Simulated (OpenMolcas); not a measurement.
# Run report: Cr⁴⁺, multiconfigurational calculation

System: Cr⁴⁺, among 2 point charges of −1 e at 2.01 Å, linear (D∞h), whose field is part of the energies.
Method: state-averaged SS-CASPT2, IPEA shift 0.25, imaginary shift 0.1 hartree, closed shells 3s 3p correlated, active space 2 electrons in the shell 3d, basis ANO-RCC-VDZP, DKH2 scalar Hamiltonian, spin-orbit coupling by RASSI with atomic mean-field integrals (OpenMolcas).

### Input file
```
&GATEWAY
Coord
1

Cr 0.0 0.0 0.0
Basis=ANO-RCC-VDZP
Group=XYZ
NoMove
AngMom=0.0 0.0 0.0
AMFI
XField
1 Angstrom 0
0.000000 0.000000 2.010000 -1.000000
&SEWARD
&RASSCF
FileOrb=start.orb
Symmetry=1
Spin=3
nActEl=2 0 0
Inactive=3 6
Ras2=5 0
CIRoot=10 10 1
SDav=10
CIMx=300
Iter=120 100
PrWF=0.3
OrbListing=Nothing
MaxOrb=0
>>> COPY $Project.JobIph JOB001
&RASSCF
FileOrb=start.orb
Symmetry=1
Spin=1
nActEl=2 0 0
Inactive=3 6
Ras2=5 0
CIRoot=15 15 1
SDav=15
CIMx=300
Iter=120 100
PrWF=0.3
OrbListing=Nothing
MaxOrb=0
>>> COPY $Project.JobIph JOB002
&RASSI
NrOfJobIphs=2 10 15
1 2 3 4 5 6 7 8 9 10
1 2 3 4 5 6 7 8 9 10 11 12 13 14 15
IphNames
JOB001
JOB002
EJob
SpinOrbit
DIPRint=1.0
SOCoupling=1000.0
Subsets=2
Property=9
'ANGMOM' 1 'ANGMOM' 2 'ANGMOM' 3 'MLTPL  1' 1 'MLTPL  1' 2 'MLTPL  1' 3
'AMFI' 1 'AMFI' 2 'AMFI' 3
SOProperty=3
'ANGMOM' 1 'ANGMOM' 2 'ANGMOM' 3
>>> COPY JOB001 $Project.JobIph
&CASPT2
Multistate=10 1 2 3 4 5 6 7 8 9 10
NoMult
Frozen=2 3
IPEA=0.25
Imaginary=0.1
MaxIter=60
WThr=0.0 0.3 0.05
PrWF=0.5
NoMix
>>> COPY JOB002 $Project.JobIph
&CASPT2
Multistate=15 1 2 3 4 5 6 7 8 9 10 11 12 13 14 15
NoMult
Frozen=2 3
IPEA=0.25
Imaginary=0.1
MaxIter=60
WThr=0.0 0.3 0.05
PrWF=0.5
NoMix
```

The file start.orb holds starting orbitals from an earlier step. A driver script formed the levels outside the program, from RASSI's spin-orbit matrix and the CASPT2 energies (for multi-state variants, the effective Hamiltonian), averaged over the components of each term or state. The log and the time are those of the CASPT2 step.

Hardware: 1 thread of Arm Neoverse V1, 24 GiB of memory available, shared host.

Run as:
```bash
OMP_NUM_THREADS=1 MOLCAS_MEM=1689 MOLCAS_PROJECT=a pymolcas a.inp > a.log  # once for each step of the input, in one work folder
```

### The program's output (extracts)
```
--- CASPT2 ---
Orbital specifications:
      -----------------------

      Symmetry species                           1   2
                                                ag  au
      Frozen orbitals                            2   3
      Inactive orbitals                          1   3
      Active orbitals                            5   0
      Secondary orbitals                         7  13
      Deleted orbitals                           0   0
      Number of basis functions                 15  19
Type of calculation                        SS-CASPT2
      Fock operator                              state-specific
      IPEA shift                                 0.25
      Real shift                                 0.00
      Imaginary shift                            0.10
      The input orbitals will be transformed to quasi-canonical
Reference energy:       -1048.1125446640
      E2 (Non-variational):      -0.2299886088
      Shift correction:          -0.0000649139
      E2 (Variational):          -0.2300535227
      Total energy:           -1048.3425981867
      Residual norm:              0.0000001801
      Reference weight:           0.96420
      Contributions to the CASPT2 correlation energy
      Active & Virtual Only:         -0.0033949260
      One Inactive Excited:          -0.0780284825
      Two Inactive Excited:          -0.1485652002
Reference energy:       -1048.1125446640
      E2 (Non-variational):      -0.2299886088
      Shift correction:          -0.0000649139
      E2 (Variational):          -0.2300535227
      Total energy:           -1048.3425981867
      Residual norm:              0.0000001801
      Reference weight:           0.96420
      Contributions to the CASPT2 correlation energy
      Active & Virtual Only:         -0.0033949260
      One Inactive Excited:          -0.0780284825
      Two Inactive Excited:          -0.1485652002
::    CASPT2 Root  1     Total energy:  -1048.34259819
::    CASPT2 Root  2     Total energy:  -1048.34259819
::    CASPT2 Root  3     Total energy:  -1048.33518280
::    CASPT2 Root  4     Total energy:  -1048.33431608
::    CASPT2 Root  5     Total energy:  -1048.33431608
::    CASPT2 Root  6     Total energy:  -1048.32895482
::    CASPT2 Root  7     Total energy:  -1048.32895482
::    CASPT2 Root  8     Total energy:  -1048.27515957
::    CASPT2 Root  9     Total energy:  -1048.24949607
::    CASPT2 Root 10     Total energy:  -1048.24949610
--- CASPT2 ---
Orbital specifications:
      -----------------------

      Symmetry species                           1   2
                                                ag  au
      Frozen orbitals                            2   3
      Inactive orbitals                          1   3
      Active orbitals                            5   0
      Secondary orbitals                         7  13
      Deleted orbitals                           0   0
      Number of basis functions                 15  19
Type of calculation                        SS-CASPT2
      Fock operator                              state-specific
      IPEA shift                                 0.25
      Real shift                                 0.00
      Imaginary shift                            0.10
      The input orbitals will be transformed to quasi-canonical
Reference energy:       -1048.0398851725
      E2 (Non-variational):      -0.2415627867
      Shift correction:          -0.0000731404
      E2 (Variational):          -0.2416359271
      Total energy:           -1048.2815210997
      Residual norm:              0.0000001404
      Reference weight:           0.96147
      Contributions to the CASPT2 correlation energy
      Active & Virtual Only:         -0.0081418966
      One Inactive Excited:          -0.0771833994
      Two Inactive Excited:          -0.1562374907
Reference energy:       -1048.0372726549
      E2 (Non-variational):      -0.2417463047
      Shift correction:          -0.0000736672
      E2 (Variational):          -0.2418199719
      Total energy:           -1048.2790926268
      Residual norm:              0.0000001225
      Reference weight:           0.96137
      Contributions to the CASPT2 correlation energy
      Active & Virtual Only:         -0.0079486311
      One Inactive Excited:          -0.0776987065
      Two Inactive Excited:          -0.1560989671
::    CASPT2 Root  1     Total energy:  -1048.28152110
::    CASPT2 Root  2     Total energy:  -1048.27909263
::    CASPT2 Root  3     Total energy:  -1048.27909263
::    CASPT2 Root  4     Total energy:  -1048.27054706
::    CASPT2 Root  5     Total energy:  -1048.27054318
::    CASPT2 Root  6     Total energy:  -1048.25053754
::    CASPT2 Root  7     Total energy:  -1048.25053632
::    CASPT2 Root  8     Total energy:  -1048.23808907
::    CASPT2 Root  9     Total energy:  -1048.23812413
::    CASPT2 Root 10     Total energy:  -1048.22339547
::    CASPT2 Root 11     Total energy:  -1048.22339436
::    CASPT2 Root 12     Total energy:  -1048.21019412
::    CASPT2 Root 13     Total energy:  -1048.21019411
::    CASPT2 Root 14     Total energy:  -1048.20658829
::    CASPT2 Root 15     Total energy:  -1048.08922040
```

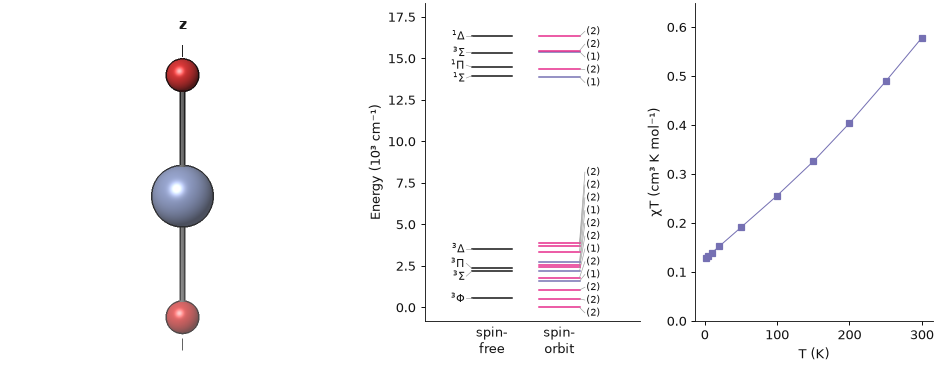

Figure 1. Cr⁴⁺ (3d²) among 2 point charges of −1 e at 2.01 Å, arranged as: linear (D∞h), with its levels and susceptibility. Labels give the representation in O, Td, D4 or D3 as the site allows (double group for half-integer spin) where it could be assigned and, in brackets, the degeneracy; spin-free states, where drawn, share the zero of the spin-orbit levels. Powder susceptibility by Van Vleck's formula. The ground level is doubly degenerate, 100 % from states of spin multiplicity 3. Its principal g values are 0.00, 0.00 and 2.01, easy-axis. The next level lies at 518 cm⁻¹. The lowest spin-free state is ³Φ, from the free-ion F term; of the same spin there follow at 1,630 cm⁻¹ (³Σ), 1,820 cm⁻¹ (³Π) and 2,990 cm⁻¹ (³Δ) above it. χT is 0.129 cm³ K mol⁻¹ at 2 K and 0.578 at 300 K, an effective moment of 2.15 μB.

### Key numbers

- outcome: converged
- energy of the lowest spin-free term: −1048.34260 hartree
- energy of the lowest spin-orbit level: −1048.34508 hartree
- CASPT2 correlation energy: −0.2301 hartree
- largest spread among components of a term: 7.7 cm⁻¹
- lowest reference weight: 0.956
- wall time: 1.7 s

### Remarks

To bear in mind: point charges lack covalency, field too small at true ligand charges.
